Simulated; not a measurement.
## Geometry relaxation, with input and output: SiNH4OF3

The run: geometry relaxation of SiNH4OF3. Method and program: RKS PBE0-D4/def2-TZVP.

Figures and captions count atoms from 1; the log counts them from 0 in places.

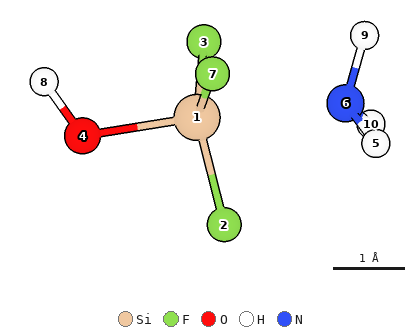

Figure 1. The input geometry (ball-and-stick view, seen at a tilt; atoms are numbered from 1 in the order of the input). Bond lengths as drawn: F–Si 1.60 to 1.61 Å, H–N 1.01 Å, H–O 0.96 Å and O–Si 1.65 Å.

**Input file**
```yaml
crystal:
  periodic: [false, false, false]
  atoms:
    - {symbol: Si, position_ang: [0.755901, 0.712607, -0.328482]}
    - {symbol: F, position_ang: [-0.068732, -0.082113, -1.443699]}
    - {symbol: F, position_ang: [1.414657, 2.131488, -0.690304]}
    - {symbol: O, position_ang: [-0.572389, 1.208558, 0.515186]}
    - {symbol: H, position_ang: [2.383026, -1.004970, -1.527876]}
    - {symbol: N, position_ang: [2.379227, 0.008463, -1.499202]}
    - {symbol: F, position_ang: [1.537025, -0.098857, 0.815979]}
    - {symbol: H, position_ang: [-0.401994, 1.738424, 1.294407]}
    - {symbol: H, position_ang: [3.261822, 0.320459, -1.110520]}
    - {symbol: H, position_ang: [2.309522, 0.351673, -2.450574]}
basis:
  gaussian: {orbitals: def2-TZVP}
hamiltonian: {xc: pbe0, dispersion: d4}
relax: {f_tol: 0.005, max_steps: 200}
```

Machine: 4 CPU threads, shared host.

Launched with:
```bash
dft run in.yaml --threads 4 --pin off --events-out ev --progress --plain --max-ram 66560MiB --backend cuda --devices 0, --max-vram 37GiB
```

**Log**
```
Functional definition: PBE0
  name "PBE0"
  cite "Adamo & Barone, J. Chem. Phys. 110, 6158 (1999) doi:10.1063/1.478522"
  cite "Perdew, Burke & Ernzerhof, Phys. Rev. Lett. 77, 3865 (1996) doi:10.1103/PhysRevLett.77.3865"
  parent pbe
  parameter a = 0.25
  parameter kappa = 0.804
  parameter beta = 0.06672455060314922
  exchange = (1 - a)*pbe_x(kappa = kappa, mu = beta*pi^2/3) + a*exact_x
  correlation = pbe_c(beta = beta)
1218 factors; their error is unknown
mean field evaluation 1: about -19617.6740 eV, gradient 8.4e1 eV
mean field evaluation 2: about -19608.8560 eV, gradient 1.1e2 eV
mean field evaluation 4: about -19628.3143 eV, gradient 4.3e0 eV
mean field evaluation 8: about -19628.3430 eV, gradient 5.7e-2 eV
mean field evaluation 16: about -19628.4086 eV, gradient 3.8e-5 eV
mean field -19628.40861644 eV, -721.3307120410 hartree, gradient 3.8e-5 eV, S^2 0.000000; 0 other end points of the search recorded, 0 dependent functions left out
the calculation of the forces begins
reference -19628.40864218 eV, -721.3307129869 hartree; 30, 30 occupied and 186, 186 virtual orbitals, 1218 factors
relax step   1: F+E_penalty+E_count = -19628.56621565 eV  Δ(F+E_penalty+E_count) = +0.000e0 eV  max|allowed force component| = 2.125e-1 eV/Å  Δτ_max = 0.0000 Å  (27 SCF iters, accepted)
these checks for a lower state are left out or cut short: starts, cluster_reference, orbital_swaps, neighbouring_geometries, increment
1218 factors; their error is unknown
mean field -19628.40922551 eV, -721.3307344237 hartree, gradient 1.4e-5 eV, S^2 0.000000; 0 other end points of the search recorded, 0 dependent functions left out
the calculation of the forces begins
reference -19628.40925124 eV, -721.3307353695 hartree; 30, 30 occupied and 186, 186 virtual orbitals, 1218 factors
relax step   2: F+E_penalty+E_count = -19628.56683685 eV  Δ(F+E_penalty+E_count) = -6.212e-4 eV  max|allowed force component| = 1.334e-1 eV/Å  Δτ_max = 0.0033 Å  (32 SCF iters, accepted)
these checks for a lower state are left out or cut short: starts, cluster_reference, orbital_swaps, neighbouring_geometries, increment
1218 factors; their error is unknown
mean field -19628.40985741 eV, -721.3307576457 hartree, gradient 1.4e-5 eV, S^2 0.000000; 0 other end points of the search recorded, 0 dependent functions left out
the calculation of the forces begins
reference -19628.40988315 eV, -721.3307585918 hartree; 30, 30 occupied and 186, 186 virtual orbitals, 1218 factors
relax step   3: F+E_penalty+E_count = -19628.56737194 eV  Δ(F+E_penalty+E_count) = -5.351e-4 eV  max|allowed force component| = 2.181e-2 eV/Å  Δτ_max = 0.0080 Å  (32 SCF iters, accepted)
these checks for a lower state are left out or cut short: starts, cluster_reference, orbital_swaps, neighbouring_geometries, increment
1218 factors; their error is unknown
mean field evaluation 32: about -19628.3424 eV, gradient 3.5e-1 eV
mean field -19628.40994496 eV, -721.3307608631 hartree, gradient 1.4e-5 eV, S^2 0.000000; 0 other end points of the search recorded, 0 dependent functions left out
the calculation of the forces begins
reference -19628.40997072 eV, -721.3307618097 hartree; 30, 30 occupied and 186, 186 virtual orbitals, 1218 factors
relax step   4: F+E_penalty+E_count = -19628.56743229 eV  Δ(F+E_penalty+E_count) = -6.036e-5 eV  max|allowed force component| = 1.386e-2 eV/Å  Δτ_max = 0.0022 Å  (33 SCF iters, accepted)
these checks for a lower state are left out or cut short: starts, cluster_reference, orbital_swaps, neighbouring_geometries, increment
1218 factors; their error is unknown
mean field -19628.40998276 eV, -721.3307622523 hartree, gradient 1.4e-5 eV, S^2 0.000000; 0 other end points of the search recorded, 0 dependent functions left out
the calculation of the forces begins
reference -19628.41000853 eV, -721.3307631994 hartree; 30, 30 occupied and 186, 186 virtual orbitals, 1218 factors
relax step   5: F+E_penalty+E_count = -19628.56745790 eV  Δ(F+E_penalty+E_count) = -2.561e-5 eV  max|allowed force component| = 5.085e-3 eV/Å  Δτ_max = 0.0018 Å  (33 SCF iters, accepted)
these checks for a lower state are left out or cut short: starts, cluster_reference, orbital_swaps, neighbouring_geometries, increment
1218 factors; their error is unknown
mean field -19628.40998499 eV, -721.3307623343 hartree, gradient 1.4e-5 eV, S^2 0.000000; 0 other end points of the search recorded, 0 dependent functions left out
the calculation of the forces begins
reference -19628.41001077 eV, -721.3307632815 hartree; 30, 30 occupied and 186, 186 virtual orbitals, 1218 factors
relax step   6: F+E_penalty+E_count = -19628.56745955 eV  Δ(F+E_penalty+E_count) = -1.648e-6 eV  max|allowed force component| = 5.652e-3 eV/Å  Δτ_max = 0.0010 Å  (32 SCF iters, accepted)
these checks for a lower state are left out or cut short: starts, cluster_reference, orbital_swaps, neighbouring_geometries, increment
1218 factors; their error is unknown
mean field -19628.40999414 eV, -721.3307626704 hartree, gradient 1.4e-5 eV, S^2 0.000000; 0 other end points of the search recorded, 0 dependent functions left out
the calculation of the forces begins
reference -19628.41001991 eV, -721.3307636175 hartree; 30, 30 occupied and 186, 186 virtual orbitals, 1218 factors
relax step   7: F+E_penalty+E_count = -19628.56746118 eV  Δ(F+E_penalty+E_count) = -1.632e-6 eV  max|allowed force component| = 2.187e-3 eV/Å  Δτ_max = 0.0010 Å  (33 SCF iters, accepted)
1218 factors; their error is unknown
mean field evaluation 64: about -19628.2350 eV, gradient 8.2e0 eV
```

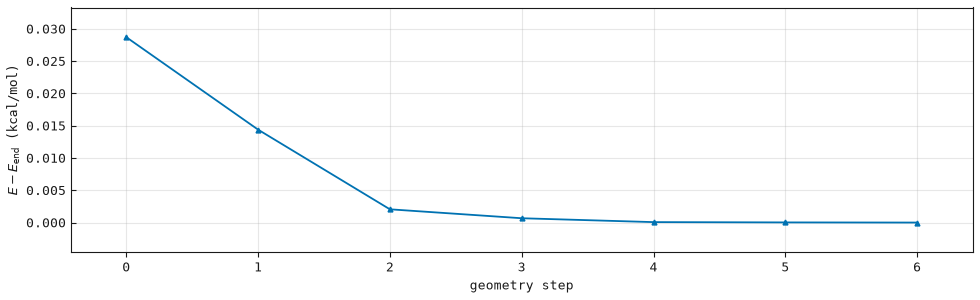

Figure 2. Progress of the relaxation, step by step (the first geometry is step 0 here and step 1 in the log). The energy falls by 0.03 kcal/mol in 6 geometry steps. Largest force component: 0.21 eV/Å at the start, 0.0022 eV/Å at the end. The largest move after the best rigid fit is that of Si1, 0.014 Å. By element the largest moves are Si 0.014 Å, H 0.010 Å, O 0.009 Å, N 0.008 Å, F 0.003 Å. Distances before and after: Si1–O4 1.650 → 1.645 Å. (Atoms are counted from 1 in the order of the input.)

```
mean field -19628.40999414 eV, -721.3307626704 hartree, gradient 5.7e-5 eV, S^2 0.000000; 1 other end points of the search recorded, 0 dependent functions left out
the calculation of the forces begins
reference -19628.41001991 eV, -721.3307636175 hartree; 30, 30 occupied and 186, 186 virtual orbitals, 1218 factors
Total energy: -19628.56748696 eV, -721.3365504248 hartree
Atom 0 at     0.744887     0.716275    -0.321278 Å, force     0.001067     0.002187     0.001646 eV/Å
Atom 1 at    -0.068882    -0.082828    -1.440440 Å, force     0.002060    -0.001332    -0.000804 eV/Å
Atom 2 at     1.413558     2.128674    -0.691492 Å, force    -0.000733     0.001910    -0.000256 eV/Å
Atom 3 at    -0.578173     1.212577     0.520391 Å, force    -0.000258    -0.000288    -0.000427 eV/Å
Atom 4 at     2.389809    -1.007378    -1.534563 Å, force     0.000385    -0.000546    -0.000516 eV/Å
Atom 5 at     2.385441     0.005777    -1.503595 Å, force    -0.002093    -0.001313    -0.000404 eV/Å
Atom 6 at     1.534709    -0.099092     0.814866 Å, force    -0.000381    -0.001602     0.000075 eV/Å
Atom 7 at    -0.406439     1.742661     1.298608 Å, force     0.000438     0.000524     0.000353 eV/Å
Atom 8 at     3.267387     0.317600    -1.113667 Å, force    -0.000517     0.000446     0.000695 eV/Å
Atom 9 at     2.315768     0.351466    -2.453915 Å, force     0.000032     0.000014    -0.000361 eV/Å
Dipole moment:     0.859327    -0.186214    -0.341211 e Å
```

**Trajectory as extended XYZ (Å, eV, eV/Å), 7 frames, from step=1 to step=7**
```
10
Properties=species:S:1:pos:R:3:forces:R:3 step=1 energy=-19628.56622
Si    0.7559    0.7126   -0.3285   -0.2125   0.0794   0.1195
F    -0.0687   -0.0821   -1.4437    0.0240  -0.0249  -0.0336
F     1.4147    2.1315   -0.6903    0.0499   0.0183  -0.0317
O    -0.5724    1.2086    0.5152    0.0669  -0.0170  -0.0289
H     2.3830   -1.0050   -1.5279   -0.0002   0.0016  -0.0003
N     2.3792    0.0085   -1.4992    0.0164  -0.0085  -0.0098
F     1.5370   -0.0989    0.8160    0.0506  -0.0356   0.0076
H    -0.4020    1.7384    1.2944    0.0080  -0.0167  -0.0252
H     3.2618    0.3205   -1.1105   -0.0002   0.0014   0.0020
H     2.3095    0.3517   -2.4506   -0.0029   0.0020   0.0003
10
Properties=species:S:1:pos:R:3:forces:R:3 step=2 energy=-19628.56684
Si    0.7538    0.7131   -0.3272   -0.1334   0.0475   0.0724
F    -0.0672   -0.0832   -1.4444    0.0049  -0.0117  -0.0133
F     1.4168    2.1298   -0.6921    0.0185   0.0199  -0.0109
O    -0.5732    1.2092    0.5157    0.0555  -0.0218  -0.0371
H     2.3831   -1.0047   -1.5282    0.0009   0.0019  -0.0010
N     2.3787    0.0087   -1.4987    0.0289  -0.0149  -0.0208
F     1.5382   -0.0998    0.8147    0.0199  -0.0185   0.0136
H    -0.4017    1.7389    1.2943    0.0063  -0.0024  -0.0038
H     3.2611    0.3210   -1.1097   -0.0017  -0.0001  -0.0005
H     2.3085    0.3528   -2.4497    0.0002   0.0000   0.0014
10
Properties=species:S:1:pos:R:3:forces:R:3 step=3 energy=-19628.56737
Si    0.7474    0.7154   -0.3230    0.0052  -0.0070  -0.0095
F    -0.0688   -0.0831   -1.4426    0.0176   0.0096   0.0152
F     1.4152    2.1300   -0.6913   -0.0074  -0.0218   0.0037
O    -0.5761    1.2110    0.5179   -0.0089   0.0012   0.0005
H     2.3880   -1.0067   -1.5325   -0.0012   0.0024   0.0011
N     2.3826    0.0066   -1.5016    0.0077  -0.0016  -0.0048
F     1.5360   -0.0993    0.8162   -0.0090   0.0102  -0.0204
H    -0.4029    1.7405    1.2959   -0.0026   0.0083   0.0127
H     3.2644    0.3194   -1.1119   -0.0023  -0.0009  -0.0015
H     2.3122    0.3520   -2.4521    0.0009  -0.0005   0.0028
10
Properties=species:S:1:pos:R:3:forces:R:3 step=4 energy=-19628.56743
Si    0.7461    0.7157   -0.3223    0.0026   0.0003  -0.0014
F    -0.0688   -0.0830   -1.4420    0.0111   0.0074   0.0125
F     1.4146    2.1294   -0.6914   -0.0084  -0.0139   0.0034
O    -0.5775    1.2118    0.5192    0.0054  -0.0003  -0.0019
H     2.3888   -1.0070   -1.5332    0.0003   0.0009  -0.0001
N     2.3840    0.0062   -1.5025    0.0017  -0.0017  -0.0027
F     1.5356   -0.0992    0.8155   -0.0094   0.0067  -0.0132
H    -0.4043    1.7415    1.2973   -0.0026   0.0016   0.0025
H     3.2658    0.3187   -1.1127   -0.0013  -0.0005  -0.0003
H     2.3139    0.3516   -2.4530    0.0006  -0.0004   0.0011
10
Properties=species:S:1:pos:R:3:forces:R:3 step=5 energy=-19628.56746
Si    0.7450    0.7163   -0.3214    0.0030   0.0010  -0.0001
F    -0.0683   -0.0827   -1.4410   -0.0051  -0.0025  -0.0020
F     1.4136    2.1289   -0.6911    0.0006   0.0019  -0.0016
O    -0.5782    1.2123    0.5201    0.0011   0.0027   0.0040
H     2.3898   -1.0075   -1.5344   -0.0001  -0.0001   0.0001
N     2.3849    0.0056   -1.5035    0.0014   0.0018   0.0007
F     1.5349   -0.0986    0.8149    0.0001  -0.0029   0.0020
H    -0.4056    1.7422    1.2984   -0.0029  -0.0014  -0.0022
H     3.2665    0.3180   -1.1132    0.0015  -0.0005  -0.0006
H     2.3154    0.3512   -2.4539    0.0002   0.0001  -0.0004
10
Properties=species:S:1:pos:R:3:forces:R:3 step=6 energy=-19628.56746
Si    0.7450    0.7163   -0.3214    0.0057   0.0011   0.0005
F    -0.0683   -0.0827   -1.4408   -0.0046  -0.0017  -0.0011
F     1.4136    2.1288   -0.6914    0.0004   0.0013  -0.0013
O    -0.5779    1.2125    0.5203   -0.0049   0.0022   0.0037
H     2.3898   -1.0076   -1.5346   -0.0002  -0.0002   0.0000
N     2.3850    0.0056   -1.5036    0.0014   0.0017   0.0008
F     1.5350   -0.0989    0.8148    0.0000  -0.0022   0.0015
H    -0.4065    1.7425    1.2987    0.0006  -0.0018  -0.0031
H     3.2666    0.3179   -1.1132    0.0015  -0.0004  -0.0006
H     2.3156    0.3513   -2.4539    0.0001   0.0001  -0.0006
10
Properties=species:S:1:pos:R:3:forces:R:3 step=7 energy=-19628.56746
Si    0.7449    0.7163   -0.3213    0.0011   0.0022   0.0016
F    -0.0689   -0.0828   -1.4404    0.0021  -0.0013  -0.0008
F     1.4136    2.1287   -0.6915   -0.0007   0.0019  -0.0003
O    -0.5782    1.2126    0.5204   -0.0003  -0.0003  -0.0004
H     2.3898   -1.0074   -1.5346    0.0004  -0.0005  -0.0005
N     2.3854    0.0058   -1.5036   -0.0021  -0.0013  -0.0004
F     1.5347   -0.0991    0.8149   -0.0004  -0.0016   0.0001
H    -0.4064    1.7427    1.2986    0.0004   0.0005   0.0004
H     3.2674    0.3176   -1.1137   -0.0005   0.0004   0.0007
H     2.3158    0.3515   -2.4539    0.0000   0.0000  -0.0004
```

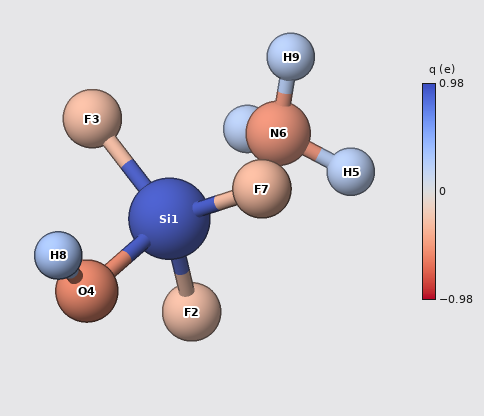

Figure 3. Mulliken charges, as the colour of each atom (ball-and-stick view, seen at a tilt; atoms are numbered from 1 in the order of the input). By element: Si +0.93, F −0.31, O −0.56, H +0.27 to +0.31 and N −0.56 e.

**Summary**

```tsv
quantity	value
outcome	converged
total energy	−19628.5675 eV
mean-field energy	−19628.4100 eV
dispersion energy	−0.1575 eV
SCF solution under orbital rotations	stable
largest force (length of the vector) at the end	0.003 eV/Å
dipole moment	4.53 D
wall time	19 s (CPU time 23 s)
peak memory	0.87 GiB
```

Hardware used: one NVIDIA H100 GPU, with 4 threads of AMD EPYC 7R13. The machine and GPU were shared, and the program was a development build.
